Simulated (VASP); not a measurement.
# ZnCu: vacancies and antisites compared, part 4 of 6

Wanted: a map of the native defects of ZnCu, all in one supercell and at one level. The start is a cell from a database of measured crystal structures.

VASP 6.6.1, plane waves and PAW; the level of theory is named at each step.

So far. Step 5 (Reference Zn): The run ended after 8 ionic steps, 0.006 eV below its first step, once forces and stress met EDIFFG = -0.02. Step 5 (Reference Zn): Energy at zero smearing: -2.20909 eV.

## Step 6: The defect cell, 53 atoms, defect Zn vacancy

This step: PBE; plane waves and PAW (Zn, Cu) (VASP 6.6.1).

System of this step: Zn26Cu27. The cell holds 53 atoms: 26 Zn and 27 Cu. Cell: a = 8.890 Å, b = 8.890 Å, c = 8.890 Å, α = 90.0°, β = 90.0°, γ = 90.0°. It derives from ZnCu. Nearest the centre at fractional (0.167, 0.167, 0.167): Cu40 at 2.57 Å, Cu31 at 2.57 Å, Cu37 at 2.57 Å, Cu39 at 2.57 Å, Cu28 at 2.57 Å, Cu36 at 2.57 Å, Cu30 at 2.57 Å, Cu27 at 2.57 Å.

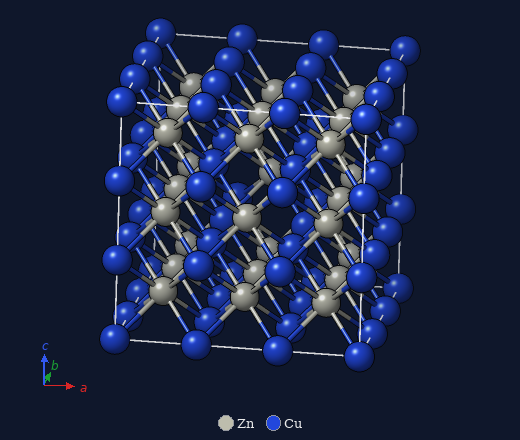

The cell of this step (zinc light grey, copper blue). Some periodic images of atoms are drawn too.

The host is treated as a metal, since its gap is under 0.3 eV or closed. The run keeps 48 symmetry operations, which cuts the number of k-points but bars distortions that break them. The atoms relax at the host's fixed cell.

The input, INCAR:

```
SYSTEM = Zn26Cu27
PREC = Normal
ENCUT = 300
EDIFF = 1E-05
NELM = 120
ISMEAR = 1
SIGMA = 0.2
LREAL = Auto
ALGO = Fast
GGA = PE
NBANDS = 360
LASPH = .TRUE.
LORBIT = 11
LWAVE = .FALSE.
LCHARG = .TRUE.
KPAR = 4
NCORE = 2
IBRION = 2
NSW = 50
ISIF = 2
EDIFFG = -0.03
POTIM = 0.4
MAXMIX = 40
ISYM = 2
```

The input, POSCAR:

```
Zn26Cu27
1.0
    8.8895031273      0.0000000000      0.0000000000
    0.0000000000      8.8895031273      0.0000000000
    0.0000000000      0.0000000000      8.8895031273
Zn Cu
26 27
Direct
    0.1666666700      0.1666666700      0.5000000000
    0.1666666700      0.1666666700      0.8333333300
    0.1666666700      0.5000000000      0.1666666700
    0.1666666700      0.5000000000      0.5000000000
    0.1666666700      0.5000000000      0.8333333300
    0.1666666700      0.8333333300      0.1666666700
    0.1666666700      0.8333333300      0.5000000000
    0.1666666700      0.8333333300      0.8333333300
    0.5000000000      0.1666666700      0.1666666700
    0.5000000000      0.1666666700      0.5000000000
    0.5000000000      0.1666666700      0.8333333300
    0.5000000000      0.5000000000      0.1666666700
    0.5000000000      0.5000000000      0.5000000000
    0.5000000000      0.5000000000      0.8333333300
    0.5000000000      0.8333333300      0.1666666700
    0.5000000000      0.8333333300      0.5000000000
    0.5000000000      0.8333333300      0.8333333300
    0.8333333300      0.1666666700      0.1666666700
    0.8333333300      0.1666666700      0.5000000000
    0.8333333300      0.1666666700      0.8333333300
    0.8333333300      0.5000000000      0.1666666700
    0.8333333300      0.5000000000      0.5000000000
    0.8333333300      0.5000000000      0.8333333300
    0.8333333300      0.8333333300      0.1666666700
    0.8333333300      0.8333333300      0.5000000000
    0.8333333300      0.8333333300      0.8333333300
    0.0000000000      0.0000000000      0.0000000000
    0.0000000000      0.0000000000      0.3333333300
    0.0000000000      0.0000000000      0.6666666700
    0.0000000000      0.3333333300      0.0000000000
    0.0000000000      0.3333333300      0.3333333300
    0.0000000000      0.3333333300      0.6666666700
    0.0000000000      0.6666666700      0.0000000000
    0.0000000000      0.6666666700      0.3333333300
    0.0000000000      0.6666666700      0.6666666700
    0.3333333300      0.0000000000      0.0000000000
    0.3333333300      0.0000000000      0.3333333300
    0.3333333300      0.0000000000      0.6666666700
    0.3333333300      0.3333333300      0.0000000000
    0.3333333300      0.3333333300      0.3333333300
    0.3333333300      0.3333333300      0.6666666700
    0.3333333300      0.6666666700      0.0000000000
    0.3333333300      0.6666666700      0.3333333300
    0.3333333300      0.6666666700      0.6666666700
    0.6666666700      0.0000000000      0.0000000000
    0.6666666700      0.0000000000      0.3333333300
    0.6666666700      0.0000000000      0.6666666700
    0.6666666700      0.3333333300      0.0000000000
    0.6666666700      0.3333333300      0.3333333300
    0.6666666700      0.3333333300      0.6666666700
    0.6666666700      0.6666666700      0.0000000000
    0.6666666700      0.6666666700      0.3333333300
    0.6666666700      0.6666666700      0.6666666700
```

The input, KPOINTS:

```
Automatic mesh
0
Monkhorst-Pack
3 3 3
0 0 0
```

The projector-augmented-wave data sets are Zn and Cu (PBE family, release 64).

Launch:

```sh
mpirun -np 8 vasp_std
```

The program printed:

```text
[banner, memory and clock lines left out]
running    8 mpi-ranks, on    1 nodes
 distrk:  each k-point on    2 cores,    4 groups
 distr:  one band on    2 cores,    1 groups

 POSCAR found type information on POSCAR ZnCu
 POSCAR found :  2 types and      53 ions
 LDA part: xc-table for (Slater+PW92), standard interpolation
 POSCAR, INCAR and KPOINTS ok, starting setup
 FFT: planning ... GRIDC
 FFT: planning ... GRID_SOFT
 FFT: planning ... GRID
 WAVECAR not read
 entering main loop
       N       E                     dE             d eps       ncg     rms          rms(c)
DAV:   1     0.511460720878E+04    0.51146E+04   -0.17725E+05  2880   0.192E+03
DAV:   2     0.741943972542E+03   -0.43727E+04   -0.42379E+04  2880   0.510E+02
DAV:   3    -0.113297021099E+03   -0.85524E+03   -0.80285E+03  2880   0.228E+02
DAV:   4    -0.160013483598E+03   -0.46716E+02   -0.45516E+02  3240   0.682E+01
DAV:   5    -0.160932995119E+03   -0.91951E+00   -0.91446E+00  3472   0.957E+00    0.482E+01
RMM:   6    -0.156365333083E+03    0.45677E+01   -0.39323E+02  2880   0.730E+01    0.325E+01
RMM:   7    -0.132905612823E+03    0.23460E+02   -0.11336E+02  2883   0.393E+01    0.106E+01
RMM:   8    -0.132880117760E+03    0.25495E-01   -0.15223E+00  2885   0.409E+00    0.566E+00
RMM:   9    -0.132817962212E+03    0.62156E-01   -0.80658E-01  2904   0.278E+00    0.179E+00
RMM:  10    -0.132784265403E+03    0.33697E-01   -0.31333E-01  2954   0.169E+00    0.426E-01
RMM:  11    -0.132794116696E+03   -0.98513E-02   -0.13697E-01  2988   0.690E-01    0.359E-01
RMM:  12    -0.132794412995E+03   -0.29630E-03   -0.17279E-02  2953   0.430E-01    0.192E-01
RMM:  13    -0.132794952236E+03   -0.53924E-03   -0.99087E-03  3255   0.233E-01    0.149E-01
RMM:  14    -0.132794816459E+03    0.13578E-03   -0.14976E-03  2897   0.128E-01    0.727E-02
RMM:  15    -0.132794768508E+03    0.47950E-04   -0.50143E-04  2951   0.613E-02    0.227E-02
RMM:  16    -0.132794779416E+03   -0.10907E-04   -0.11652E-04  2610   0.249E-02    0.154E-02
RMM:  17    -0.132794780898E+03   -0.14821E-05   -0.24630E-05  1825   0.156E-02
   1 F= -.13279478E+03 E0= -.13280395E+03  d E =-.132795E+03
 curvature:   0.00 expect dE= 0.000E+00 dE for cont linesearch  0.000E+00
 trial: gam= 0.00000 g(F)=  0.340E-01 g(S)=  0.000E+00 ort = 0.000E+00 (trialstep = 0.100E+01)
 search vector abs. value=  0.340E-01
 bond charge predicted
       N       E                     dE             d eps       ncg     rms          rms(c)
DAV:   1    -0.132818155898E+03   -0.23376E-01   -0.73484E+00  3088   0.457E+00    0.203E-01
RMM:   2    -0.132824260360E+03   -0.61045E-02   -0.63522E-02  2892   0.908E-01    0.229E-01
RMM:   3    -0.132825672507E+03   -0.14121E-02   -0.23961E-02  2929   0.466E-01    0.204E-01
RMM:   4    -0.132825582310E+03    0.90197E-04   -0.95986E-03  2925   0.326E-01    0.975E-02
RMM:   5    -0.132825878716E+03   -0.29641E-03   -0.38753E-03  3446   0.151E-01    0.900E-02
RMM:   6    -0.132825789916E+03    0.88800E-04   -0.23858E-04  3011   0.515E-02    0.463E-02
RMM:   7    -0.132825778891E+03    0.11025E-04   -0.10541E-04  2753   0.276E-02    0.299E-02
RMM:   8    -0.132825770196E+03    0.86948E-05   -0.56198E-05  2331   0.202E-02
   2 F= -.13282577E+03 E0= -.13283582E+03  d E =-.309893E-01
[... from here on, the cycles between the ionic steps are left out ...]
   3 F= -.13286911E+03 E0= -.13288106E+03  d E =-.743261E-01
   4 F= -.13289108E+03 E0= -.13290707E+03  d E =-.963028E-01
   5 F= -.13292232E+03 E0= -.13293888E+03  d E =-.312318E-01
   6 F= -.13299253E+03 E0= -.13301046E+03  d E =-.101447E+00
   7 F= -.13298242E+03 E0= -.13300104E+03  d E =-.913324E-01
   8 F= -.13301549E+03 E0= -.13303407E+03  d E =-.124410E+00
   9 F= -.13305494E+03 E0= -.13307117E+03  d E =-.394466E-01
  10 F= -.13305774E+03 E0= -.13307320E+03  d E =-.422498E-01
  11 F= -.13306654E+03 E0= -.13308138E+03  d E =-.880119E-02
 trial-energy change:   -0.008801  1 .order   -0.008332   -0.012138   -0.004526
 step:   4.3025(harm=  4.9269)  dis= 0.01136  next Energy=  -133.067462 (dE=-0.972E-02)
 bond charge predicted
       N       E                     dE             d eps       ncg     rms          rms(c)
DAV:   1    -0.133066551959E+03   -0.21569E-05   -0.15192E+00  3056   0.196E+00    0.910E-02
RMM:   2    -0.133067445528E+03   -0.89357E-03   -0.93507E-03  2905   0.372E-01    0.511E-02
RMM:   3    -0.133067707099E+03   -0.26157E-03   -0.28690E-03  2918   0.139E-01    0.256E-02
RMM:   4    -0.133067762427E+03   -0.55328E-04   -0.65608E-04  3745   0.654E-02    0.200E-02
RMM:   5    -0.133067761565E+03    0.86243E-06   -0.27144E-05  1726   0.128E-02
  12 F= -.13306776E+03 E0= -.13308233E+03  d E =-.100181E-01
 curvature:  -2.62 expect dE=-0.139E-02 dE for cont linesearch -0.513E-04
 trial: gam= 0.08468 g(F)=  0.530E-03 g(S)=  0.000E+00 ort = 0.304E-03 (trialstep = 0.333E+01)
 search vector abs. value=  0.615E-03
 reached required accuracy - stopping structural energy minimisation
```

Wall time 17 min (8 MPI ranks of AMD EPYC 7R43, shared host); peak memory 2.4 GiB; 2.2 h of CPU time.

From OUTCAR (step 6):

```text
   NELECT =     609.0000    total number of electrons

 E-fermi :   5.1917

 k-point     1 :       0.0000    0.0000    0.0000
  band No.  band energies     occupation
    ...
    299       5.1539      1.31403
    300       5.1539      1.31392
    301       5.1539      1.31392
    302       5.1919      0.99840
    303       5.1919      0.99840
    304       5.3268      0.09799
    305       5.3269      0.09784
    306       5.3269      0.09784
    307       5.3428      0.04469
    308       5.7711     -0.00033
    ...

  Total       -8.4247697     -8.4247697     -8.4247697     -0.0000000     -0.0000000      0.0000000
  in kB      -19.2148129    -19.2148129    -19.2148129     -0.0000000     -0.0000000      0.0000000
  external PRESSURE =     -19.2148129 kB  Pullay stress =       0.0000000 kB

 POSITION                                       TOTAL-FORCE (eV/Angst)
 -----------------------------------------------------------------------------------
      1.48158      1.48158      4.49727        -0.000000      0.000000      0.023526
      1.48158      1.48158      7.35540        -0.000000      0.000000     -0.023526
      1.48158      4.49727      1.48158        -0.000000      0.023526      0.000000
      1.48158      4.40718      4.40718        -0.000000      0.000245      0.000245
      1.48158      4.40718      7.44549        -0.000000      0.000245     -0.000245
      1.48158      7.35540      1.48158        -0.000000     -0.023526      0.000000
      1.48158      7.44549      4.40718        -0.000000     -0.000245      0.000245
      1.48158      7.44549      7.44549        -0.000000     -0.000245     -0.000245
      4.49727      1.48158      1.48158         0.023526      0.000000      0.000000
      4.40718      1.48158      4.40718         0.000245      0.000000      0.000245
      4.40718      1.48158      7.44549         0.000245      0.000000     -0.000245
      4.40718      4.40718      1.48158         0.000245      0.000245      0.000000
      4.42459      4.42459      4.42459         0.015795      0.015795      0.015795
      4.42459      4.42459      7.42808         0.015795      0.015795     -0.015795
      4.40718      7.44549      1.48158         0.000245     -0.000245      0.000000
      4.42459      7.42808      4.42459         0.015795     -0.015795      0.015795
      4.42459      7.42808      7.42808         0.015795     -0.015795     -0.015795
      7.35540      1.48158      1.48158        -0.023526      0.000000      0.000000
      7.44549      1.48158      4.40718        -0.000245      0.000000      0.000245
      7.44549      1.48158      7.44549        -0.000245      0.000000     -0.000245
      7.44549      4.40718      1.48158        -0.000245      0.000245      0.000000
      7.42808      4.42459      4.42459        -0.015795      0.015795      0.015795
      7.42808      4.42459      7.42808        -0.015795      0.015795     -0.015795
      7.44549      7.44549      1.48158        -0.000245     -0.000245      0.000000
[...]
-----------------------------------------------------------------------------------
    total drift:                               -0.017266     -0.017131     -0.014099

  FREE ENERGIE OF THE ION-ELECTRON SYSTEM (eV)
  ---------------------------------------------------
  free  energy   TOTEN  =      -133.0677615647 eV

  energy  without entropy=     -133.1114540656  energy(sigma->0) =     -133.08232573

[... 7 parts as in an earlier step ...]

[... 9 further parts left out ...]
```

The steps of the relaxation:

```
step  energy less that of the first step (eV)  largest force (eV/Å)
   1                                   0.0000                0.2911
   2                                  -0.0310                0.2478
   3                                  -0.0743                0.1874
   4                                  -0.0963                0.2716
   5                                  -0.1275                0.2735
   6                                  -0.1978                0.2691
   7                                  -0.1876                0.2097
   8                                  -0.2207                0.2567
   9                                  -0.2602                0.0787
  10                                  -0.2630                0.0869
  11                                  -0.2718                0.0309
  12                                  -0.2730                0.0274
```

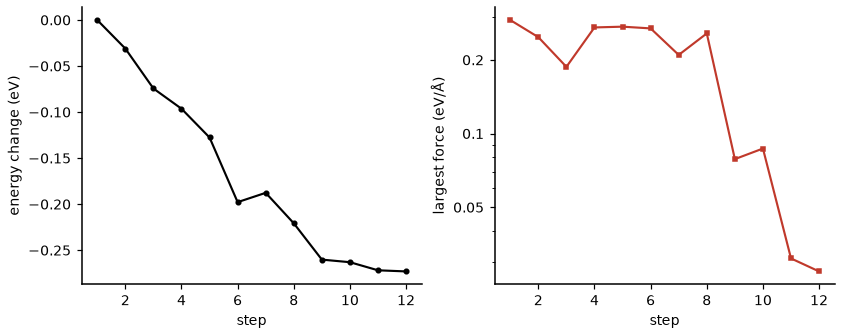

Energy and largest force along the relaxation.

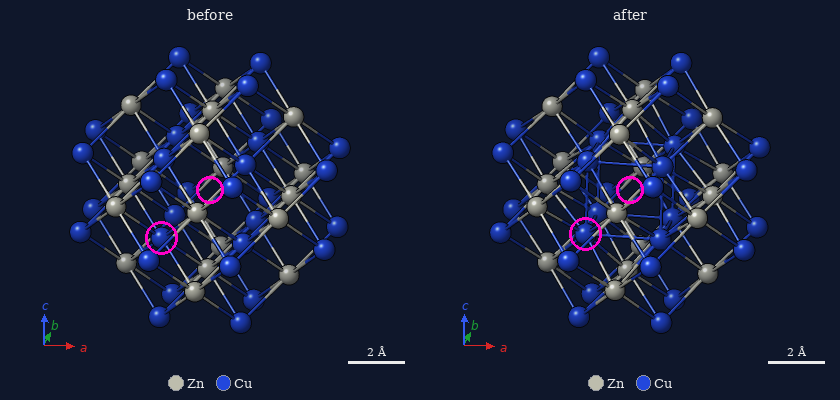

Before and after: the atoms that start within 5 Å of the centre. Cu27, which moves most, is ringed if it is among them. A ring with no atom in it marks the empty centre.

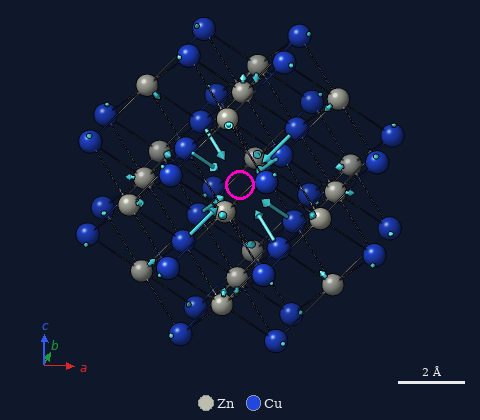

Displacements in the relaxation near the centre, exaggerated; the longest in the cell stands for 0.20 Å. A ring marks the centre wherever it is empty.

The atoms that moved most (Å):

```
atom      dx      dy      dz  length
Cu27   0.117   0.117   0.117   0.203
Cu28   0.117   0.117  -0.117   0.203
Cu30   0.117  -0.117   0.117   0.203
Cu36  -0.117   0.117   0.117   0.203
Cu37  -0.117   0.117  -0.117   0.203
Cu39  -0.117  -0.117   0.117   0.203
Cu31   0.117  -0.117  -0.117   0.203
Cu40  -0.117  -0.117  -0.117   0.203
```

This step gave:

```yaml
electronic_cycles: 134
electrons: 609
free_energy_toten: -133.0678 eV
energy_at_zero_smearing: -133.0823 eV
fermi_energy: 5.192 eV
```

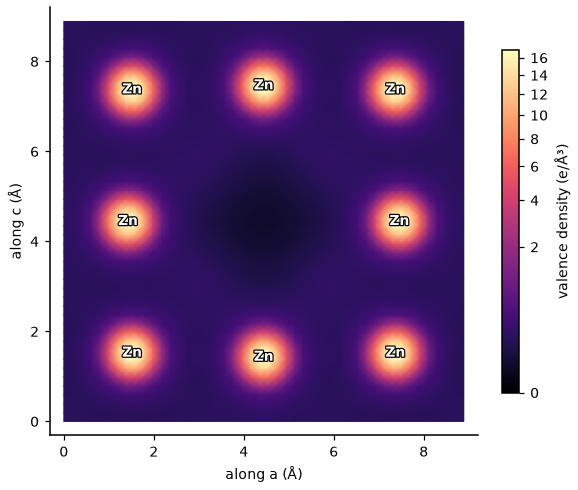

Valence density in the ac plane at fractional y = 0.167, through the centre, with atoms of Zn within 0.45 Å of it. It is the smooth field of the valence electrons, not physical close to the nuclei. The colour scale is stretched toward low values.

The run ended after 12 ionic steps, 0.273 eV below its first step, once the forces on the free atoms met EDIFFG = -0.03.

The 8 first neighbours (Cu) lie 2.57 Å from the site in the perfect crystal and 2.36 Å on average after the relaxation (-7.9 %).

## Step 7: Energies of this defect, 53 atoms, defect vacancy, element Zn

This step: point defect, PBE; plane waves and PAW (VASP 6.6.1).

Derived from the runs above.

Numbers from this step:

```
formation energy of the neutral defect : 0.8299 eV
host formation enthalpy                : -0.08450 eV/atom
```

Formation energy:

```
formation energy (eV)  largest move (Å)
               0.8299            0.2026
```

The formation energy is the energy of the relaxed defect cell less that of the perfect cell, with each removed atom booked to its reference and each added atom taken from it.

References, in eV an atom: Cu -3.727 (crystal Fm-3m) and Zn -1.105 (crystal P6_3/mmc). They were run at the supercell's cutoff and functional, without U, and count each element from its own phase.

[end of part 4 of 6]

[Lines on the potential files, build, host, timing and source positions are cut from VASP's logs without a mark.]

[Logs are printed without paths, hosts, clocks, repeated set-up lines and the standing remarks that a program may print on its own settings, such as how far it seeks lower states.]

[Hosts, paths, dates, database ids (printed as entryN), source tags and the programs' standing remarks are cut or masked in the printed files.]

[Runs that stopped without an error message from VASP are left out.]

[In band tables of VASP the shares of atoms and orbitals are scaled to a sum of 1 inside the atoms' spheres.]
